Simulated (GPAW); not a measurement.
# Local fields in the response of NaF

Villiaumite (NaF) in the cubic space group Fm3̄m, with a = 4.620 Å. The run used PBE in GPAW, with local fields in the random-phase approximation (RPA), on a mesh of 12 × 12 × 12 k-points, with Lorentzian lines of 0.40 eV full width, widened afterwards by a Gaussian of 0.47 eV to dampen the ripples of the k-mesh.

An outer field makes the electrons answer unevenly within the cell, and that unevenness acts back on them. Leaving it out gives the dashed curve.

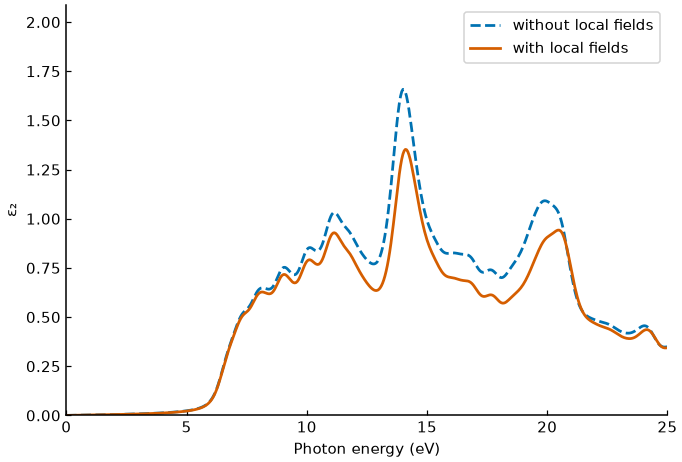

Local fields take the electrons' dielectric constant ε∞ from 1.85 to 1.77, a change of −4.0 %. Over the range shown they shrink the area under ε₂ by 12 %. The tallest peak of ε₂ stays near 14.1 eV while its height goes from 1.66 to 1.35.

Small bumps, above all near the onset, can be left over from the k-mesh. The attraction between electron and hole is left out; it would move strength to lower energies. PBE as a rule gives too small a gap, so direct absorption probably starts at a higher energy in the real crystal.

Values given without a source come from calculations.

Run time: 20 s on 4 MPI ranks of Intel Xeon 6975P-C (Granite Rapids), shared host (GPAW, whole script, PBE, NaF, 2 atoms, k-mesh 12×12×12, cutoff 600 eV, screening cutoff 50 eV).
